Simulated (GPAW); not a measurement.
Consider TiZnO3 (R-3).

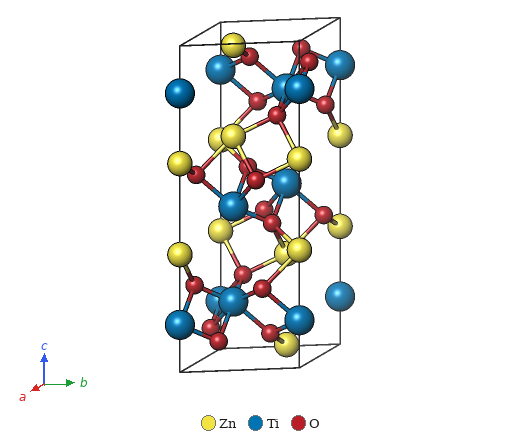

The structure (zinc yellow, titanium blue, oxygen red). Bonds to atoms that aren't drawn are left out. Some periodic images of atoms are drawn too.

```
Zn Ti O
1.0
     2.56460    1.48067    4.69462
    -2.56460    1.48067    4.69462
     0.00000   -2.96135    4.69462
Zn Ti O
2 2 6
Direct
  0.36068 0.36068 0.36068
  0.63932 0.63932 0.63932
  0.14560 0.14560 0.14560
  0.85440 0.85440 0.85440
  0.77646 0.43677 0.05050
  0.43677 0.05050 0.77646
  0.05050 0.77646 0.43677
  0.56323 0.94950 0.22354
  0.22354 0.56323 0.94950
  0.94950 0.22354 0.56323
```

Absorber: atom 3, with 3 O at 1.89 Å and 3 O at 2.11 Å (distorted octahedral, site symmetry 3). Method: GPAW, LDA, full core hole (charged cell), 30-atom cell with 5.6 Å between holes, 4×3×3 k points, dipole transitions, Gaussian full width 0.94 eV up to 4 eV, rising linearly to 3.5 eV at 25 eV.

**Question.** Predict the near-edge structure at the Ti K edge.

Main maxima up to 30 eV above the zero (height): 0.1 eV (0.11), 2.2 eV (0.50), 5.9 eV (0.23), 14.0 eV (2.17) and 19.5 eV (2.77). A K edge sees empty p states. The weak features of the first eV are p character mixed into the empty d bands; the main 4p edge lies above them. The total-energy difference plus the lowest empty eigenvalue puts the zero at 4971.38 eV. One term is added: -22.68 eV, since the hole is spin-paired here and a spin-polarised one costs that much less in the free atom (computed apart). The photon energy is then 4948.70 eV. The tabulated edge of the element is 4966 eV. The functional and the charged cell's background leave an error in such absolute values: in the free atom LDA prices this hole 13.2 eV below PBE (computed apart), and PBE is itself good to a few eV.

The Ti K spectrum (energy from the lowest empty level; intensity scaled to a mean of 1 over the first 20 eV; polarised curves are means over the symmetry-equivalent atoms):

```
E (eV)  isotropic  ε ⊥ c  ε ∥ c
  -2.0       0.00   0.00   0.00
  -0.5       0.04   0.02   0.07
   1.0       0.04   0.05   0.02
   2.5       0.43   0.62   0.05
   4.0       0.16   0.14   0.19
   5.5       0.19   0.24   0.10
   7.0       0.12   0.13   0.09
   8.5       0.43   0.35   0.59
  10.0       0.54   0.37   0.88
  11.5       0.78   0.67   0.99
  13.0       1.82   1.75   1.96
  14.5       2.09   1.72   2.85
  16.0       1.68   1.21   2.61
  17.5       1.95   1.73   2.40
  19.0       2.69   3.03   1.99
  20.5       2.45   2.89   1.58
  22.0       1.67   1.85   1.33
  23.5       1.34   1.36   1.30
  25.0       1.15   1.08   1.29
  26.5       1.07   0.96   1.28
  28.0       1.14   1.04   1.34
  29.5       1.27   1.27   1.27
  31.0       1.39   1.55   1.07
```

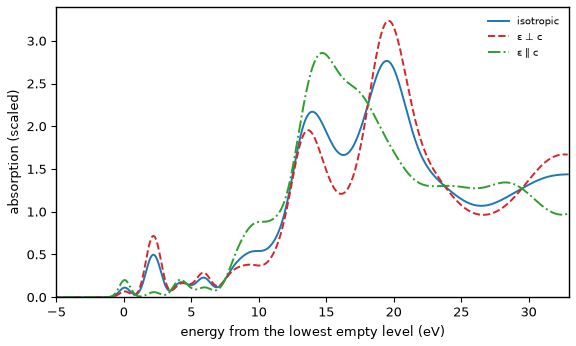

The Ti K edge.

Quadrupole 1s→3d transitions, which feed the pre-edge, are not in the dipole spectrum. The holes are only 5.6 Å apart, so the shape is probably not converged with cell size; no larger cell was run here. The mesh is coarse (0.31 Å⁻¹ between points), so small maxima may be mesh ripples. Lifetime broadening is put in by hand, and intensities beyond about 20 eV depend on it and on the partial waves. The structure is a computed Materials Project entry and may be a hypothetical form.

Measured cost of the runs behind these results (GPAW, LDA, TiZnO3, cutoff 500 eV), all on 4 MPI ranks of Arm Neoverse V2, shared host:

| run | atoms | k-mesh | spectrum's k-mesh | empty bands | core hole | wall time |
| --- | --- | --- | --- | --- | --- | --- |
| SCF | 10 | 6×6×6 | – | – | – | 2 min |
| core-level spectrum | 30 | 4×3×3 | 4×3×3 | 223 | FCH | 16 min |

[Banner, clock and machine lines of the logs are left out without a mark of their own.]

[Logs are printed without paths, hosts, clocks, repeated set-up lines and the standing remarks that a program may print on its own settings, such as how far it seeks lower states.]

[Hosts, paths, dates, database ids (printed as entryN), source tags and the programs' standing remarks are cut or masked in the printed files.]

[Lists of maxima count a maximum above −3 eV only where it reaches 4 % of the highest in the window and stands out from its surroundings by 2 % of it (1.5 % where it reaches 55 %); shoulders and weaker maxima are passed over, and of the rest the first, up to two pre-edge ones and the few strongest are named.]
